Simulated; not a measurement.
# CaI2 (P-3m1): the host for defect calculations, part 3 of 4

Before any defect goes in: CaI2 (P-3m1) at rest, and how it screens a charge.

Plane-wave PAW DFT, PBEsol; relaxation of the host's cell and atoms; PAW set soft_1 (the session's first sound run).

So far. Step 3 (Dielectric tensors of the host): The principal values of the electronic dielectric tensor are 3.49, 3.92 and 3.92. The principal values of the static dielectric tensor are 4.08, 6.75 and 6.75.

### Step 5. Defect free supercell relaxed from displaced atoms

This step: plane-wave PAW DFT, PBEsol; relaxation of the defect-free supercell from random displacements, a test of the host's stability; PAW set soft_1.

The input, pristine.rattled/input.yaml:

```yaml
crystal:
  lattice:
    - [13.27952915, 8.46e-08, 0.0]
    - [-6.6397646483, 11.5004095519, 0.0]
    - [0.0, 0.0, 14.2885843401]
  atoms:
    - { symbol: Ca, position: [0.0, 0.0, 0.0] }
    - { symbol: I, position: [0.1111111111, 0.2222222222, 0.1235599352] }
    - { symbol: I, position: [0.2222222222, 0.1111111111, 0.3764400648] }
    - { symbol: Ca, position: [0.0, 0.0, 0.5] }
    - { symbol: I, position: [0.1111111111, 0.2222222222, 0.6235599352] }
    - { symbol: I, position: [0.2222222222, 0.1111111111, 0.8764400648] }
    - { symbol: Ca, position: [0.0, 0.3333333333, 0.0] }
    - { symbol: I, position: [0.1111111111, 0.5555555556, 0.1235599352] }
    - { symbol: I, position: [0.2222222222, 0.4444444444, 0.3764400648] }
    - { symbol: Ca, position: [0.0, 0.3333333333, 0.5] }
    - { symbol: I, position: [0.1111111111, 0.5555555556, 0.6235599352] }
    - { symbol: I, position: [0.2222222222, 0.4444444444, 0.8764400648] }
    - { symbol: Ca, position: [0.0, 0.6666666667, 0.0] }
    - { symbol: I, position: [0.1111111111, 0.8888888889, 0.1235599352] }
    - { symbol: I, position: [0.2222222222, 0.7777777778, 0.3764400648] }
    - { symbol: Ca, position: [0.0, 0.6666666667, 0.5] }
    - { symbol: I, position: [0.1111111111, 0.8888888889, 0.6235599352] }
    - { symbol: I, position: [0.2222222222, 0.7777777778, 0.8764400648] }
    - { symbol: Ca, position: [0.3333333333, 0.0, 0.0] }
    - { symbol: I, position: [0.4444444444, 0.2222222222, 0.1235599352] }
    - { symbol: I, position: [0.5555555556, 0.1111111111, 0.3764400648] }
    - { symbol: Ca, position: [0.3333333333, 0.0, 0.5] }
    - { symbol: I, position: [0.4444444444, 0.2222222222, 0.6235599352] }
    - { symbol: I, position: [0.5555555556, 0.1111111111, 0.8764400648] }
    - { symbol: Ca, position: [0.3333333333, 0.3333333333, 0.0] }
    - { symbol: I, position: [0.4444444444, 0.5555555556, 0.1235599352] }
    - { symbol: I, position: [0.5555555556, 0.4444444444, 0.3764400648] }
    - { symbol: Ca, position: [0.3333333333, 0.3333333333, 0.5] }
    - { symbol: I, position: [0.4444444444, 0.5555555556, 0.6235599352] }
    - { symbol: I, position: [0.5555555556, 0.4444444444, 0.8764400648] }
    - { symbol: Ca, position: [0.3333333333, 0.6666666667, 0.0] }
    - { symbol: I, position: [0.4444444444, 0.8888888889, 0.1235599352] }
    - { symbol: I, position: [0.5555555556, 0.7777777778, 0.3764400648] }
    - { symbol: Ca, position: [0.3333333333, 0.6666666667, 0.5] }
    - { symbol: I, position: [0.4444444444, 0.8888888889, 0.6235599352] }
    - { symbol: I, position: [0.5555555556, 0.7777777778, 0.8764400648] }
    - { symbol: Ca, position: [0.6666666667, 0.0, 0.0] }
    - { symbol: I, position: [0.7777777778, 0.2222222222, 0.1235599352] }
    - { symbol: I, position: [0.8888888889, 0.1111111111, 0.3764400648] }
    - { symbol: Ca, position: [0.6666666667, 0.0, 0.5] }
    - { symbol: I, position: [0.7777777778, 0.2222222222, 0.6235599352] }
    - { symbol: I, position: [0.8888888889, 0.1111111111, 0.8764400648] }
    - { symbol: Ca, position: [0.6666666667, 0.3333333333, 0.0] }
    - { symbol: I, position: [0.7777777778, 0.5555555556, 0.1235599352] }
    - { symbol: I, position: [0.8888888889, 0.4444444444, 0.3764400648] }
    - { symbol: Ca, position: [0.6666666667, 0.3333333333, 0.5] }
    - { symbol: I, position: [0.7777777778, 0.5555555556, 0.6235599352] }
    - { symbol: I, position: [0.8888888889, 0.4444444444, 0.8764400648] }
    - { symbol: Ca, position: [0.6666666667, 0.6666666667, 0.0] }
    - { symbol: I, position: [0.7777777778, 0.8888888889, 0.1235599352] }
    - { symbol: I, position: [0.8888888889, 0.7777777778, 0.3764400648] }
    - { symbol: Ca, position: [0.6666666667, 0.6666666667, 0.5] }
    - { symbol: I, position: [0.7777777778, 0.8888888889, 0.6235599352] }
    - { symbol: I, position: [0.8888888889, 0.7777777778, 0.8764400648] }
basis:
  ecutwfc: 420
  xc_grid: 2
hamiltonian:
  xc: pbesol
  pseudopotentials: { kind: paw, paw: { folder: soft_1 }, xc_functional: pbe }
kpoints:
  mp_grid: { grid: [1, 1, 1] }
scf:
  occupations: { method: fermi_dirac, width: 0.01 }
  max_iter: 100
  lower_state_search: "off"
output:
  forces: true
relax:
  f_tol: 0.015
  max_steps: 120
  random_displacement: { amplitude: 0.06, seed: 406 }
checkpoint:
  write: "../pristine.rattled.run"
  compress: false
  write_wavefunctions: false
  write_every: 100000
```

Run with:

```
> dft run input.yaml --threads 6 --pin off --max-ram 65945MiB --backend cuda --events-out ev --progress --plain --runs-dir out
```

Numbers of over 12 decimals in the logs are rounded to 6 here.

The program printed:

```text
[...]
GPU FFT provider: cuFFT
GPU libraries: cuBLAS 13.8.2, cuFFT 12.4.0, cuSOLVER 12.3.4
Crystal: 54 atoms, lattice volume = 2182.153 Å³
Basis set: ecut = 420 eV, 42707 PW (Γ), exchange–correlation on 180×180×192 points (8 copies of the dense FFT grid, shifted against one another)
Bands: 476, of which v1, the nominal top of the filled ones, is band 396 counted from 1 (395 counted from 0)
Symmetry: 1 space group operations
k-points: 1
[...]
GPU buffer pool allocated for 777600 grid points (all kernels)
[...]
SCF iter   1: F=—  HF=-300024.813176 eV  |F-HF|=—  |Δ(HF+E_count)|=         —  Δρ=7.81e-2  dr2=4.90e2  ethr=3.10e-3  ⟨swp⟩=11.0  Hψ=2581  notcnv=0
[...]
SCF iter  10: F=-299939.938289 eV  HF=-299939.938288 eV  |F-HF|=5.71e-7  |Δ(HF+E_count)|=   1.03e-5  Δρ=4.65e-6  dr2=5.30e-7  ethr=4.92e-10  ⟨swp⟩=2.0  Hψ=1651  notcnv=0
SCF 1 converged in 10 iterations: F = -299939.938289 eV  dr2 = 5.30e-7
[...]
relax step   1: F+E_penalty+E_count = -299939.93828880 eV  Δ(F+E_penalty+E_count) = +0.000e0 eV  max|allowed force component| = 3.794e-1 eV/Å  Δτ_max = 0.0000 Å  (10 SCF iters, dr2 threshold 5.63e-6 eV, accepted)
[...]
relax step   2: F+E_penalty+E_count = -299940.21203808 eV  Δ(F+E_penalty+E_count) = -2.737e-1 eV  max|allowed force component| = 1.050e-1 eV/Å  Δτ_max = 0.1009 Å  (6 SCF iters, dr2 threshold 9.00e-6 eV, accepted)
relax step   3: F+E_penalty+E_count = -299940.24113752 eV  Δ(F+E_penalty+E_count) = -2.910e-2 eV  max|allowed force component| = 5.404e-3 eV/Å  Δτ_max = 0.0497 Å  (6 SCF iters, dr2 threshold 6.89e-7 eV, accepted)
[...]
SCF iter   3: F=-299940.241138 eV  HF=-299940.241138 eV  |F-HF|=1.02e-8  |Δ(HF+E_count)|=   1.17e-7  Δρ=3.62e-7  dr2=7.70e-9  ethr=1.04e-11  ⟨swp⟩=2.0  Hψ=1428  notcnv=0
SCF 4 converged in 3 iterations: F = -299940.241138 eV  dr2 = 7.70e-9
relax step   4: F+E_penalty+E_count = -299940.24113758 eV  Δ(F+E_penalty+E_count) = -5.518e-8 eV  max|allowed force component| = 5.420e-3 eV/Å  Δτ_max = 0.0000 Å  (3 SCF iters, accepted)
[...]
SCF converged after 3 iterations
Free energy (F): -299940.241138 eV
[...]
Internal energy: -299940.241138 eV  (E = F + TS)
E sigma→0 (E₀):  -299940.241138 eV
Fermi energy:    5.894746 eV
[...]
--- Forces (eV/Å), atoms counted from 1 ---
  atom   1  Ca     0.00127492     0.00098032    -0.00032364
  atom   2  I     -0.00096239     0.00138980    -0.00220713
  atom   3  I      0.00090851     0.00139146     0.00144309
  atom   4  Ca     0.00039821     0.00074995     0.00110714
  atom   5  I     -0.00043363     0.00089238    -0.00062624
  atom   6  I      0.00131153     0.00037336     0.00023050
  atom   7  Ca    -0.00222026     0.00122537    -0.00154653
  atom   8  I      0.00039313     0.00027529     0.00028830
  atom   9  I      0.00039566     0.00167314     0.00140537
  atom  10  Ca     0.00117851     0.00139779    -0.00319146
  atom  11  I      0.00044321    -0.00067153    -0.00067637
  atom  12  I      0.00021980    -0.00057927     0.00450963
  atom  13  Ca    -0.00078970    -0.00372448    -0.00057043
  atom  14  I      0.00128674    -0.00054321    -0.00175723
  atom  15  I      0.00035301     0.00069301     0.00110040
  atom  16  Ca     0.00254352    -0.00029803     0.00247857
  atom  17  I      0.00040312     0.00223950    -0.00029034
  atom  18  I      0.00039415    -0.00120338     0.00146689
  atom  19  Ca    -0.00025158     0.00093502    -0.00541935
  atom  20  I     -0.00044896    -0.00040243    -0.00054865
  atom  21  I     -0.00034911    -0.00140265     0.00279004
  atom  22  Ca     0.00039028    -0.00036623    -0.00125665
  atom  23  I     -0.00059056    -0.00059395    -0.00002900
  atom  24  I     -0.00090913     0.00101910    -0.00036935
  atom  25  Ca     0.00028561    -0.00021394     0.00113057
  atom  26  I      0.00017932     0.00072745     0.00026535
  atom  27  I     -0.00086671    -0.00045141    -0.00048669
  atom  28  Ca    -0.00005708    -0.00094936     0.00228061
  atom  29  I     -0.00171780    -0.00154635    -0.00148404
  atom  30  I      0.00072291    -0.00261880     0.00112827
  atom  31  Ca     0.00030948     0.00112457     0.00340204
  atom  32  I     -0.00051865     0.00095747    -0.00024351
  atom  33  I     -0.00010245    -0.00119780     0.00181318
  atom  34  Ca     0.00034725     0.00105376     0.00300791
  atom  35  I      0.00097402     0.00089557    -0.00192551
  atom  36  I     -0.00135757     0.00066443     0.00153791
  atom  37  Ca    -0.00048344     0.00285746    -0.00105108
  atom  38  I      0.00025093    -0.00083408     0.00163685
  atom  39  I      0.00035668    -0.00152882     0.00179058
  atom  40  Ca     0.00141424    -0.00380660     0.00138208
  atom  41  I      0.00026847     0.00118284    -0.00464468
  atom  42  I     -0.00035126     0.00121126     0.00052113
  atom  43  Ca     0.00072570     0.00042208    -0.00062591
  atom  44  I     -0.00210491    -0.00061616    -0.00041516
  atom  45  I     -0.00024188    -0.00026221     0.00153472
  atom  46  Ca    -0.00293257    -0.00066978    -0.00250636
  atom  47  I     -0.00005996     0.00049612    -0.00310171
  atom  48  I     -0.00150002    -0.00071408     0.00041806
  atom  49  Ca     0.00045086    -0.00127464    -0.00331310
  atom  50  I      0.00096493     0.00075683    -0.00443309
  atom  51  I      0.00118913    -0.00047869     0.00383885
  atom  52  Ca    -0.00265030     0.00082499     0.00100442
  atom  53  I      0.00023469     0.00036333    -0.00197687
  atom  54  I      0.00135037    -0.00181641     0.00151886
  max |Σ_I F_I| component: 1.90e-5 eV/Å
--- Band table (eV) ---
[...]
--- Relaxed structure (4 steps of the walk, 4 accepted, 0 SCFs on fresh bases) ---
  F+E_penalty+E_count = -299940.24113758 eV   max|allowed force component| = 5.420e-3 eV/Å
  atoms:
    - { symbol: Ca, position: [-0.000553, -6.230977631042392e-5, 0.000412] }
    - { symbol: I, position: [0.110906, 0.222372, 0.123288] }
    - { symbol: I, position: [0.221586, 0.111080, 0.376577] }
    - { symbol: Ca, position: [-0.000705, 9.562304905830572e-6, 0.499685] }
    - { symbol: I, position: [0.110674, 0.222063, 0.623131] }
    - { symbol: I, position: [0.221607, 0.110749, 0.877090] }
    - { symbol: Ca, position: [-0.000306, 0.333252, -7.31400249181712e-5] }
    - { symbol: I, position: [0.110889, 0.555625, 0.122902] }
    - { symbol: I, position: [0.221247, 0.444154, 0.376698] }
    - { symbol: Ca, position: [-0.000658, 0.333319, 0.500440] }
    - { symbol: I, position: [0.110650, 0.555983, 0.622995] }
    - { symbol: I, position: [0.221680, 0.444232, 0.876323] }
    - { symbol: Ca, position: [-0.000213, 0.666936, -6.557898519094699e-5] }
    - { symbol: I, position: [0.110546, 0.888803, 0.123587] }
    - { symbol: I, position: [0.221639, 0.777917, 0.376470] }
    - { symbol: Ca, position: [-0.000708, 0.666731, 0.499522] }
    - { symbol: I, position: [0.110271, 0.888749, 0.622885] }
    - { symbol: I, position: [0.221952, 0.778287, 0.876728] }
    - { symbol: Ca, position: [0.332933, 1.6682421390558736e-5, 0.000617] }
    - { symbol: I, position: [0.444250, 0.222623, 0.123253] }
    - { symbol: I, position: [0.555071, 0.111458, 0.376781] }
    - { symbol: Ca, position: [0.332689, 4.172818809097207e-5, 0.499901] }
    - { symbol: I, position: [0.443750, 0.222250, 0.623151] }
    - { symbol: I, position: [0.554970, 0.110869, 0.877113] }
    - { symbol: Ca, position: [0.332915, 0.333328, -0.000270] }
    - { symbol: I, position: [0.443642, 0.555418, 0.123045] }
    - { symbol: I, position: [0.555245, 0.444439, 0.376809] }
    - { symbol: Ca, position: [0.332809, 0.333402, 0.499725] }
    - { symbol: I, position: [0.443938, 0.555717, 0.622880] }
    - { symbol: I, position: [0.555395, 0.444839, 0.876833] }
    - { symbol: Ca, position: [0.332856, 0.666552, -0.000606] }
    - { symbol: I, position: [0.443854, 0.888338, 0.123265] }
    - { symbol: I, position: [0.555140, 0.778029, 0.376576] }
    - { symbol: Ca, position: [0.332711, 0.666656, 0.499523] }
    - { symbol: I, position: [0.443666, 0.888738, 0.622998] }
    - { symbol: I, position: [0.555505, 0.777773, 0.876778] }
    - { symbol: Ca, position: [0.666169, -0.000219, 0.000241] }
    - { symbol: I, position: [0.777448, 0.222311, 0.123088] }
    - { symbol: I, position: [0.888299, 0.111485, 0.376777] }
    - { symbol: Ca, position: [0.666030, 0.000206, 0.499917] }
    - { symbol: I, position: [0.777069, 0.222061, 0.623634] }
    - { symbol: I, position: [0.888361, 0.110821, 0.876981] }
    - { symbol: Ca, position: [0.666368, 0.333435, -0.000108] }
    - { symbol: I, position: [0.777677, 0.555561, 0.123270] }
    - { symbol: I, position: [0.888226, 0.444173, 0.376847] }
    - { symbol: Ca, position: [0.666270, 0.333431, 0.500349] }
    - { symbol: I, position: [0.777418, 0.555888, 0.623203] }
    - { symbol: I, position: [0.888717, 0.444604, 0.876784] }
    - { symbol: Ca, position: [0.666317, 0.666737, 0.000487] }
    - { symbol: I, position: [0.777251, 0.888882, 0.123757] }
    - { symbol: I, position: [0.888191, 0.777881, 0.376319] }
    - { symbol: Ca, position: [0.666208, 0.666782, 0.499778] }
    - { symbol: I, position: [0.777185, 0.888976, 0.623014] }
    - { symbol: I, position: [0.888355, 0.777972, 0.877017] }
```

Elapsed: 4.8 s, on 1 × NVIDIA H100 80GB HBM3 with 6 threads of AMD EPYC 7R13 (Zen 3), shared host; peak memory 1.4 GiB; 8.1 s of CPU time.

Relaxation path:

| step | energy less that of the first step (eV) | largest force component (eV/Å) |
| --- | --- | --- |
| 1 | 0.0000 | 0.3794 |
| 2 | -0.2737 | 0.1050 |
| 3 | -0.3028 | 0.0054 |
| 4 | -0.3028 | 0.0054 |

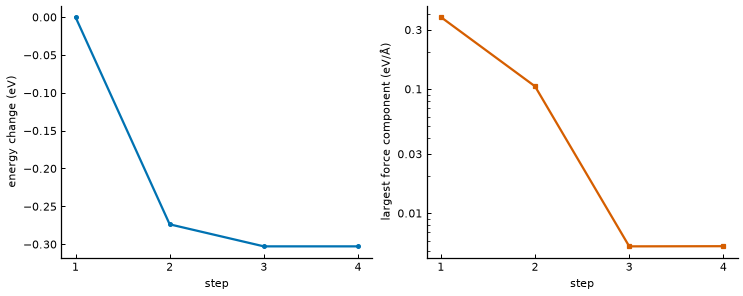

Energy and largest force along the relaxation.

The atoms that moved most (Å, from the sites as typed, ahead of the random displacement, the mean shift of all atoms taken out):

| atom | dx | dy | dz | length |
| --- | --- | --- | --- | --- |
| I6 | 0.001 | -0.005 | 0.010 | 0.011 |
| I24 | 0.001 | -0.003 | 0.010 | 0.011 |
| I17 | -0.003 | -0.002 | -0.009 | 0.010 |
| I8 | 0.003 | 0.000 | -0.009 | 0.010 |
| I29 | -0.001 | 0.002 | -0.009 | 0.009 |
| Ca19 | 0.001 | 0.000 | 0.009 | 0.009 |
| I11 | -0.002 | 0.005 | -0.008 | 0.009 |
| I42 | 0.002 | -0.004 | 0.008 | 0.009 |

The relaxation ends 5.6 meV an atom lower than the displaced start, with a largest force component of 0.0054 eV/Å.

### Step 6. Host on a dense mesh

This step: plane-wave PAW DFT, PBEsol; single point of the defect-free host, a test of the k-point sampling; PAW set soft_1.

System of this step: CaI2 (P-3m1). The structure is trigonal, space group P-3m1 (No. 164). The conventional cell has a = 4.427 Å, b = 4.427 Å, c = 7.144 Å, α = 90.00°, β = 90.00°, γ = 120.00°. Nearest to Ca lie 6 I at 3.11 Å. I has 3 Ca at 3.11 Å nearest. Farther neighbours and most contacts between anions are not listed.

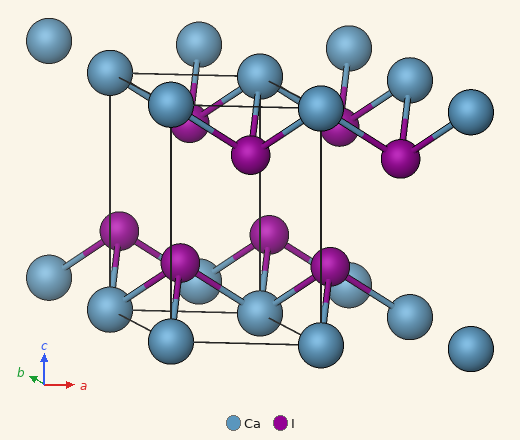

The cell of this step (calcium blue, iodine purple). Bonds to atoms that aren't drawn are left out. 2×2×1 cells are drawn. Some periodic images of atoms are drawn too.

The input, dense/input.yaml:

```yaml
crystal:
  lattice:
    - [4.4265097167, 2.82e-08, 0.0]
    - [-2.2132548828, 3.8334698506, 0.0]
    - [0.0, 0.0, 7.1442921701]
  atoms:
    - { symbol: Ca, position: [0.0, 0.0, 0.0] }
    - { symbol: I, position: [0.3333333333, 0.6666666667, 0.2471198704] }
    - { symbol: I, position: [0.6666666667, 0.3333333333, 0.7528801296] }
basis:
  ecutwfc: 420
  xc_grid: 2
hamiltonian:
  xc: pbesol
  pseudopotentials: { kind: paw, paw: { folder: soft_1 }, xc_functional: pbe }
kpoints:
  mp_grid: { grid: [7, 7, 4] }
scf:
  occupations: { method: fermi_dirac, width: 0.01 }
  max_iter: 100
  lower_state_search: "off"
checkpoint:
  write: "../dense.run"
  compress: false
  write_wavefunctions: false
  write_every: 100000
```

Run with:

```
> dft run input.yaml --threads 6 --pin off --max-ram 65945MiB --backend cpu --events-out ev --progress --plain --runs-dir out
```

The program printed:

```text
[...]
Crystal: 3 atoms, lattice volume = 121.231 Å³
Basis set: ecut = 420 eV, 2345 PW (Γ), exchange–correlation on 60×60×96 points (8 copies of the dense FFT grid, shifted against one another)
Bands: 26, of which v1, the nominal top of the filled ones, is band 22 counted from 1 (21 counted from 0)
Symmetry: 12 space group operations
[...]
k-points: 28 of 196
[...]
SCF iter   1: F=—  HF=-16668.161320 eV  |F-HF|=—  |Δ(HF+E_count)|=         —  Δρ=7.76e-2  dr2=2.70e1  ethr=3.10e-3  ⟨swp⟩=10.6  Hψ=4429  notcnv=0
[...]
SCF iter  10: F=-16663.391189 eV  HF=-16663.391189 eV  |F-HF|=2.26e-8  |Δ(HF+E_count)|=   6.09e-7  Δρ=5.35e-6  dr2=3.25e-8  ethr=2.27e-10  ⟨swp⟩=3.0  Hψ=1552  notcnv=0
SCF 1 converged in 10 iterations: F = -16663.391189 eV  dr2 = 3.25e-8
[...]
SCF converged after 10 iterations
Free energy (F): -16663.391189 eV
[...]
Internal energy: -16663.391189 eV  (E = F + TS)
E sigma→0 (E₀):  -16663.391189 eV
Fermi energy:    5.806580 eV
[...]
```

Wall time 0.97 s (6 threads); peak memory 0.48 GiB.

### Step 7. Defect free supercell at the zone centre

System of this step: CaI2 (P-3m1). The cell holds 54 atoms: 18 Ca and 36 I. Its edges and angles: a = 13.280 Å, b = 13.280 Å, c = 14.289 Å, α = 90.0°, β = 90.0°, γ = 120.0°.

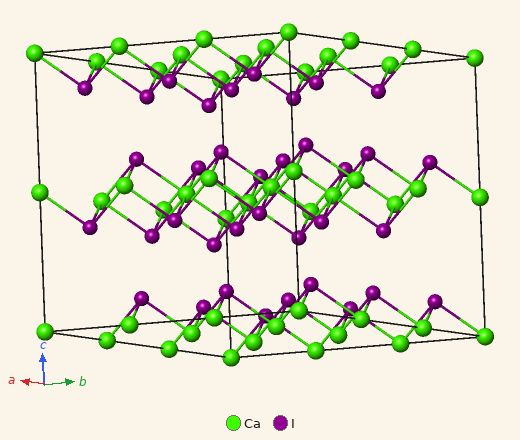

The cell of this step (calcium green, iodine purple). Bonds to atoms that aren't drawn are left out. Some periodic images of atoms are drawn too.

pristine.sampling_gamma/input.yaml, as its differences from pristine.rattled/input.yaml of step 5:

```diff
@@ -72,10 +72,4 @@
   lower_state_search: "off"
-output:
-  forces: true
-relax:
-  f_tol: 0.015
-  max_steps: 120
-  random_displacement: { amplitude: 0.06, seed: 406 }
 checkpoint:
-  write: "../pristine.rattled.run"
+  write: "../pristine.sampling_gamma.run"
   compress: false
```

Run with:

```
> dft run input.yaml --threads 6 --pin off --max-ram 65945MiB --backend cuda --events-out ev --progress --plain --runs-dir out
```

The program printed:

```text
[...]
GPU FFT provider: cuFFT
GPU libraries: cuBLAS 13.8.2, cuFFT 12.4.0, cuSOLVER 12.3.4
Crystal: 54 atoms, lattice volume = 2182.153 Å³
Basis set: ecut = 420 eV, 42707 PW (Γ), exchange–correlation on 180×180×192 points (8 copies of the dense FFT grid, shifted against one another)
Bands: 450, of which v1, the nominal top of the filled ones, is band 396 counted from 1 (395 counted from 0)
Symmetry: 216 space group operations
[...]
k-points: 1
[...]
GPU buffer pool allocated for 777600 grid points (all kernels)
[...]
SCF iter   1: F=—  HF=-300025.033601 eV  |F-HF|=—  |Δ(HF+E_count)|=         —  Δρ=7.78e-2  dr2=4.87e2  ethr=3.10e-3  ⟨swp⟩=16.0  Hψ=2626  notcnv=0
[...]
SCF iter  11: F=-299940.239538 eV  HF=-299940.239538 eV  |F-HF|=3.61e-8  |Δ(HF+E_count)|=   7.26e-7  Δρ=1.84e-6  dr2=7.16e-8  ethr=1.26e-11  ⟨swp⟩=17.0  Hψ=3016  notcnv=0
SCF 1 converged in 11 iterations: F = -299940.239538 eV  dr2 = 7.16e-8
[...]
SCF converged after 11 iterations
Free energy (F): -299940.239538 eV
[...]
Internal energy: -299940.239538 eV  (E = F + TS)
E sigma→0 (E₀):  -299940.239538 eV
Fermi energy:    5.894830 eV
[...]
```

It took 2.7 s on 1 × NVIDIA H100 80GB HBM3 with 6 threads; peak memory 1.2 GiB.

(Part 3 of 4 ends here.)

[Logs are printed without paths, hosts, clocks, repeated set-up lines and the standing remarks that a program may print on its own settings, such as how far it seeks lower states.]

[Hosts, paths, dates, database ids (printed as entryN), source tags and the programs' standing remarks are cut or masked in the printed files.]

[Runs of the host that timed out are not shown.]

[For some hosts the program warned that the k-mesh of the response run may be too coarse for force constants and the static dielectric constant; such warnings are not always shown.]
